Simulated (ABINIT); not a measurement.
# Run report: LaBi, elastic calculation (part 1 of 3)

System: LaBi (Fm-3m, 2 atoms in the cell).
Method: Kohn-Sham DFT of a periodic cell, LDA, JTH PAW LDA v2.0 sp, no spin polarisation (ABINIT 10.8.3).

The structure derives from an entry of the Crystallography Open Database.

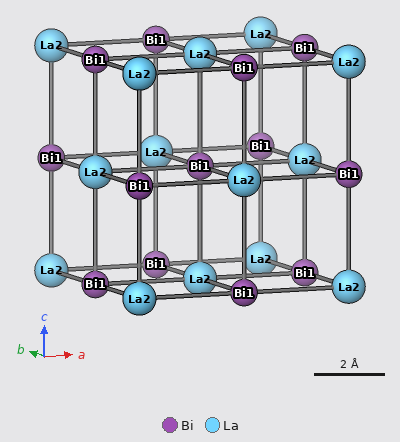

The structure as given in the input (ball-and-stick view of the cell 4 times as large as that of the calculation, set on its symmetry axes, seen slightly off an axis; atoms are numbered from 1 in the order of the input). An atom can appear more than once, as a periodic image.

The input
```
ndtset 2

pp_dirpath "./"
pseudos "Bi.LDA_PW-JTH_sp.xml, La.LDA_PW-JTH.xml"

acell 3*1.0
rprim
     0.0000000000     6.1500195264     6.1500195264
     6.1500195264     0.0000000000     6.1500195264
     6.1500195264     6.1500195264     0.0000000000
ntypat 2
znucl 83 57
natom 2
typat 1 2
chkprim 0
chksymtnons 0
tolsym 1.0e-6
xred
            1/2            1/2            1/2
            0.0            0.0            0.0

ecut 544.227725 eV
pawecutdg 40.0
ecutsm 0.5

ngkpt 12 12 12
nshiftk 1
shiftk 0.0 0.0 0.0

ixc 7

nband 19
occopt 6
tsmear 0.00367493

nstep 80

prteig 0
prtebands 0
prtwf 0
prtden 0
prtpot 0

kptopt1 1
tolvrs1 1.0e-11
prtwf1 1
tolwfr1 1.0e-14
nbdbuf1 4
nline1 6

rfphon2 1
rfstrs2 3
rfatpol2 1 2
rfdir2 1 1 1
getwfk2 1
kptopt2 2
nqpt2 1
qpt2 0.0 0.0 0.0
tolvrs2 1.0e-8
```

File mrgddb.in
```
merged_DDB
LaBi
2
runo_DS1_DDB
runo_DS2_DDB
```

File anaddb.abi
```
ddb_filepath "merged_DDB"
output_file "anaddb.abo"
outdata_prefix "ana"
asr 1
chneut 0
dipdip 0
dieflag 0
enunit 0
elaflag 3
instrflag 1
eivec 1
nph1l 1
qph1l 0.0 0.0 0.0 1.0
```

Machine: 4 threads of Arm Neoverse V1, 24 GiB of memory available, shared host.

Run as:
```bash
mpirun --bind-to none -np 4 abinit run.abi > log 2>&1
mrgddb < mrgddb.in > mrgddb.log 2>&1
anaddb anaddb.abi > anaddb.log 2>&1
```

Log
```
.Version 10.8.3 of ABINIT
 DATASET    1 : space group Fm -3 m (#225); Bravais cF (face-center cubic)
================================================================================
 Values of the parameters that define the memory need for DATASET  1.
     intxc =       0    ionmov =       0      iscf =      17    lmnmax =      32
     lnmax =       8     mgfft =      36  mpssoang =       4    mqgrid =    3001
     natom =       2  nloc_mem =       2    nspden =       1   nspinor =       1
    nsppol =       1      nsym =      48    n1xccc =       1    ntypat =       2
    occopt =       6   xclevel =       1
       mpw =        2005          nfft =       46656          nkpt =          72
Pmy_natom=         1
 PAW method is used; the additional fine FFT grid is defined by:
   mgfftf=        50    nfftf =    125000
================================================================================
================================================================================

 DATASET    2 : space group Fm -3 m (#225); Bravais cF (face-center cubic)
================================================================================
 Values of the parameters that define the memory need for DATASET  2 (RF).
     intxc =       0      iscf =       7    lmnmax =      32     lnmax =       8
     mgfft =      36  mpssoang =       4    mqgrid =    3001     natom =       2
  nloc_mem =       2    nspden =       1   nspinor =       1    nsppol =       1
      nsym =      48    n1xccc =       1    ntypat =       2    occopt =       6
   xclevel =       1
      nfft =       46656          nkpt =         868
Pmy_natom=         1
================================================================================
================================================================================

--------------------------------------------------------------------------------
------------- Echo of variables that govern the present computation ------------
--------------------------------------------------------------------------------
 -outvars: echo values of preprocessed input variables --------
            acell      1.0000000000E+00  1.0000000000E+00  1.0000000000E+00 Bohr
              amu      2.08980370E+02  1.38905500E+02
          chkprim           0
      chksymtnons           0
             ecut      2.00000000E+01 Hartree
           ecutsm      5.00000000E-01 Hartree
           getwfk1          0
           getwfk2          1
             iscf1         17
             iscf2          7
                       outvar_i_n : Printing only first  50 k-points.
              ixc           7
           jdtset        1    2
                       outvar_i_n : Printing only first  50 k-points.
           kptopt1          1
           kptopt2          2
         kptrlatt       12    0    0      0   12    0      0    0   12
          kptrlen      1.04369292E+02
            natom           2
            nband1         19
            nband2         19
           nbdbuf1          4
           nbdbuf2          2
           ndtset           2
            ngfft          36      36      36
          ngfftdg          50      50      50
             nkpt1         72
             nkpt2        868
            nline1          6
            nline2          4
             nqpt1          0
             nqpt2          1
            nstep          80
             nsym          48
           ntypat           2
                       prtocc : prtvol=0, do not print more k-points.
                       prtocc : prtvol=0, do not print more k-points.
           occopt           6
        optdriver1          0
        optdriver2          1
        pawecutdg      4.00000000E+01 Hartree
           prtden           0
        prtebands           0
           prteig           0
            prtwf1          1
            prtwf2          0
           rfphon1          0
           rfphon2          1
           rfstrs1          0
           rfstrs2          3
            rprim      0.0000000000E+00  6.1500195264E+00  6.1500195264E+00
                       6.1500195264E+00  0.0000000000E+00  6.1500195264E+00
                       6.1500195264E+00  6.1500195264E+00  0.0000000000E+00
          spgroup         225
           tolsym      1.00000000E-06
           tolvrs1     1.00000000E-11
           tolvrs2     1.00000000E-08
           tolwfr1     1.00000000E-14
           tolwfr2     0.00000000E+00
           tsmear      3.67493000E-03 Hartree
            typat      1  2
           useylm           1
                       outvars : Printing only first  50 k-points.
           xangst      3.2544501778E+00  3.2544501778E+00  3.2544501778E+00
                       0.0000000000E+00  0.0000000000E+00  0.0000000000E+00
            xcart      6.1500195264E+00  6.1500195264E+00  6.1500195264E+00
                       0.0000000000E+00  0.0000000000E+00  0.0000000000E+00
             xred      5.0000000000E-01  5.0000000000E-01  5.0000000000E-01
                       0.0000000000E+00  0.0000000000E+00  0.0000000000E+00
            znucl       83.00000   57.00000

================================================================================

 chkinp: Checking input parameters for consistency, jdtset=   1.

 chkinp: Checking input parameters for consistency, jdtset=   2.

================================================================================
== DATASET  1 ==================================================================

--- !DatasetInfo
iteration_state: {dtset: 1, }
dimensions: {natom: 2, nkpt: 72, mband: 19, nsppol: 1, nspinor: 1, nspden: 1, mpw: 2005, }
cutoff_energies: {ecut:  20.0, pawecutdg:  40.0, }
electrons: {nelect:   1.60000000E+01, charge:   0.00000000E+00, occopt:   6.00000000E+00, tsmear:   3.67493000E-03, }
meta: {optdriver: 0, ionmov: 0, optcell: 0, iscf: 17, paral_kgb: 0, }
...

 Exchange-correlation functional for the present dataset will be:
  LDA: Perdew-Wang 92 LSD fit to Ceperley-Alder data - ixc=7
  J.P.Perdew and Y.Wang, PRB 45, 13244 (1992)

 Real(R)+Recip(G) space primitive vectors, cartesian coordinates (Bohr,Bohr^-1):
 R(1)=  0.0000000  6.1500195  6.1500195  G(1)= -0.0813006  0.0813006  0.0813006
 R(2)=  6.1500195  0.0000000  6.1500195  G(2)=  0.0813006 -0.0813006  0.0813006
 R(3)=  6.1500195  6.1500195  0.0000000  G(3)=  0.0813006  0.0813006 -0.0813006
 Unit cell volume ucvol=  4.6522118E+02 bohr^3
 Angles (23,13,12)=  6.00000000E+01  6.00000000E+01  6.00000000E+01 degrees

 Coarse grid specifications (used for wave-functions):

 getcut: wavevector=  0.0000  0.0000  0.0000  ngfft=  36  36  36
         ecut(hartree)=     20.000   => boxcut(ratio)=   2.05604

 Fine grid specifications (used for densities):

 getcut: wavevector=  0.0000  0.0000  0.0000  ngfft=  50  50  50
         ecut(hartree)=     40.000   => boxcut(ratio)=   2.02003

--- Pseudopotential description ------------------------------------------------
- pspini: atom type   1  psp file is ./Bi.LDA_PW-JTH_sp.xml
 Pseudopotential format is: paw10
 basis_size (lnmax)=  4 (lmn_size=  8), orbitals=   0   0   1   1
 Spheres core radius: rc_sph= 2.90574018
 Shapefunction is SIN type: shapef(r)=[sin(pi*r/rshp)/(pi*r/rshp)]**2
 Radius for shape functions =  2.20555141
 Compensation charge density is not taken into account in XC energy/potential

- pspini: atom type   2  psp file is ./La.LDA_PW-JTH.xml
 Pseudopotential format is: paw10
 basis_size (lnmax)=  8 (lmn_size= 32), orbitals=   0   0   1   1   2   2   3   3
 Spheres core radius: rc_sph= 2.51647158
 Shapefunction is SIN type: shapef(r)=[sin(pi*r/rshp)/(pi*r/rshp)]**2
 Radius for shape functions =  1.95079210
 Compensation charge density is not taken into account in XC energy/potential

   2.74194381E+03                                ecore*ucvol(ha*bohr**3)
--------------------------------------------------------------------------------

================================================================================

--- !BeginCycle
iteration_state: {dtset: 1, }
solver: {iscf: 17, nstep: 80, nline: 6, wfoptalg: 10, }
tolerances: {tolwfr: 1.00E-14, tolvrs: 1.00E-11, }
...

     iter   Etot(hartree)      deltaE(h)  residm     nres2
 ETOT  1  -37.934888822817    -3.793E+01 3.501E-01 1.219E+00
 ETOT  2  -38.047428176996    -1.125E-01 8.802E-05 4.065E-01
 ETOT  3  -38.046507985246     9.202E-04 5.760E-04 7.460E-02
 ETOT  4  -38.046358739607     1.492E-04 9.837E-05 3.277E-03
 ETOT  5  -38.046359462368    -7.228E-07 9.312E-06 8.115E-05
 ETOT  6  -38.046359911773    -4.494E-07 7.798E-08 8.311E-06
 ETOT  7  -38.046359919950    -8.177E-09 1.289E-08 2.739E-06
 ETOT  8  -38.046359918229     1.720E-09 3.832E-09 5.259E-08
 ETOT  9  -38.046359918369    -1.400E-10 4.091E-11 8.198E-09
 ETOT 10  -38.046359918398    -2.895E-11 1.064E-11 8.061E-11
 ETOT 11  -38.046359918399    -7.176E-13 5.470E-13 6.061E-12
 ETOT 12  -38.046359918398     1.151E-12 1.532E-14 4.565E-13
 ETOT 13  -38.046359918398     2.132E-14 9.978E-15 3.511E-14

 At SCF step   13  max residual=  9.98E-15 < tolwfr=  1.00E-14 AND nres2   =  3.51E-14 < tolvrs=  1.00E-11 =>converged.

 Cartesian components of stress tensor (hartree/bohr^3)
  sigma(1 1)=  9.22609357E-08  sigma(3 2)=  0.00000000E+00
  sigma(2 2)=  9.22609357E-08  sigma(3 1)=  0.00000000E+00
  sigma(3 3)=  9.22609357E-08  sigma(2 1)=  0.00000000E+00

--- !ResultsGS
iteration_state: {dtset: 1, }
comment   : Summary of ground state results
lattice_vectors:
- [  0.0000000,   6.1500195,   6.1500195, ]
- [  6.1500195,   0.0000000,   6.1500195, ]
- [  6.1500195,   6.1500195,   0.0000000, ]
lattice_lengths: [   8.69744,    8.69744,    8.69744, ]
lattice_angles: [ 60.000,  60.000,  60.000, ] # degrees, (23, 13, 12)
lattice_volume:   4.6522118E+02
convergence: {deltae:  2.132E-14, res2:  3.511E-14, residm:  9.978E-15, diffor: null, }
etotal    :  -3.80463599E+01
entropy   :   0.00000000E+00
fermie    :  -6.20860218E-02
cartesian_stress_tensor: # hartree/bohr^3
- [  9.22609357E-08,   0.00000000E+00,   0.00000000E+00, ]
- [  0.00000000E+00,   9.22609357E-08,   0.00000000E+00, ]
- [  0.00000000E+00,   0.00000000E+00,   9.22609357E-08, ]
pressure_GPa:  -2.7144E-03
xred      :
- [  5.0000E-01,   5.0000E-01,   5.0000E-01, Bi]
- [  0.0000E+00,   0.0000E+00,   0.0000E+00, La]
cartesian_forces: # hartree/bohr
- [ -0.00000000E+00,  -0.00000000E+00,  -0.00000000E+00, ]
- [ -0.00000000E+00,  -0.00000000E+00,  -0.00000000E+00, ]
force_length_stats: {min:   0.00000000E+00, max:   0.00000000E+00, mean:   0.00000000E+00, }
...

 Integrated electronic density in atomic spheres:
 ------------------------------------------------
 Atom  Sphere_radius  Integrated_density
    1        2.90574          3.93470201
    2        2.51647          7.90283955

================================================================================

 ----iterations are completed or convergence reached----

 Mean square residual over all n,k,spin=   41.701E-16; max=  99.776E-16
 reduced coordinates (array xred) for    2 atoms
       0.500000000000      0.500000000000      0.500000000000
       0.000000000000      0.000000000000      0.000000000000
 rms dE/dt=  0.0000E+00; max dE/dt=  0.0000E+00; dE/dt below (all hartree)
    1       0.000000000000      0.000000000000      0.000000000000
    2       0.000000000000      0.000000000000      0.000000000000

 cartesian coordinates (angstrom) at end:
    1      3.25445017777148     3.25445017777148     3.25445017777148
    2      0.00000000000000     0.00000000000000     0.00000000000000

 cartesian forces (hartree/bohr) at end:
    1     -0.00000000000000    -0.00000000000000    -0.00000000000000
    2     -0.00000000000000    -0.00000000000000    -0.00000000000000
 frms,max,avg= 0.0000000E+00 0.0000000E+00   0.000E+00  0.000E+00  0.000E+00 h/b

 cartesian forces (eV/Angstrom) at end:
    1     -0.00000000000000    -0.00000000000000    -0.00000000000000
    2     -0.00000000000000    -0.00000000000000    -0.00000000000000
 frms,max,avg= 0.0000000E+00 0.0000000E+00   0.000E+00  0.000E+00  0.000E+00 e/A
 length scales=  1.000000000000  1.000000000000  1.000000000000 bohr
              =  0.529177210544  0.529177210544  0.529177210544 angstroms
 Fermi (or HOMO) energy (hartree) =  -0.06209   Average Vxc (hartree)=  -0.36523
 Eigenvalues (hartree) for nkpt=  72  k points:
 kpt#   1, nband= 19, wtk=  0.00058, kpt=  0.0000  0.0000  0.0000 (reduced coord)
  -1.26391   -0.66022   -0.66022   -0.66022   -0.45248   -0.05360   -0.05360   -0.05360
  -0.02082   -0.02082   -0.02082    0.00308    0.01015    0.01015    0.01689    0.01689
   0.01689    0.04094    0.05060
      occupation numbers for kpt#   1
   2.00000    2.00000    2.00000    2.00000    2.00000   -0.00523   -0.00523   -0.00523
   0.00000    0.00000    0.00000    0.00000    0.00000    0.00000    0.00000    0.00000
   0.00000    0.00000    0.00000
 prteigrs : prtvol=0 or 1, do not print more k-points.
```

Time and hardware: the LDA elastic-constant run behind this (2 atoms in its input) took 14 min of wall time on 4 MPI ranks of Arm Neoverse V1. The machine was shared with other jobs.
